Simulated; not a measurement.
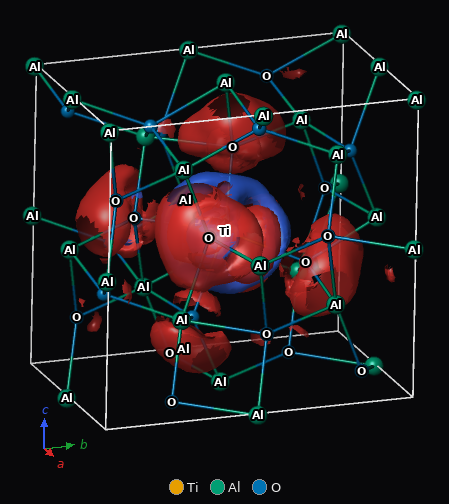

*Ti on an aluminium site in Al2O3 (40-site supercell, charge +1 at the neutral defect's positions). Change of density from the neutral defect, for each electron removed, positive where density is lost: red surfaces at +0.008 and blue ones at −0.008 1/Å³, in the supercell (defect at the centre) seen slightly off an axis (the regions close to the nuclei are left out). Cores are masked to 1.0 Å (Ti), 0.8 Å (Al) and 0.6 Å (O).*

Host space group R-3c; k mesh 3×3×3, Gaussian smearing of 0.05 eV; spin-polarised; the charge is compensated by a uniform background, with no correction for the cell's size. Periodic copies of the defect are only 7.0 Å apart, so its states may overlap. The defect started at one place with small seeded moments; other sites and spin states weren't tried.

These are results of DFT PBE, scalar-relativistic, plane waves, PAW, not measurements.

Core electrons are frozen (PAW), so the fields are smoothed inside the atomic spheres.

Does the defect hold the charge?

The map is the change of the whole density, so it holds the host's screening as well as the carrier: about 45 % of it stands above the even share that like atoms far from the site hold, and about 60 % lies on the seven atoms within 2.1 Å of the site, out of 40. The largest shares are on the Ti atom at the site (25 %), two O atoms 2.0 Å from the site (15 % together), two O atoms 2.1 Å from the site (10 % together) and one O atom 1.9 Å from the site (under 10 %).
- Shares are sums over atomic cells sized by the Bader volumes.
- The moment goes from 1.0 to 0.0 μB.
- The moment changes by about one μB, so the electron removed is of one spin; this alone doesn't say whether it belongs to the defect or to a host band.

Run times: 3.5 min (charged defect), 9.9 s (perfect supercell) and 6 min (neutral defect), on 4 threads of AMD EPYC 7R43 64-Core Processor (Zen 3), on a shared host.
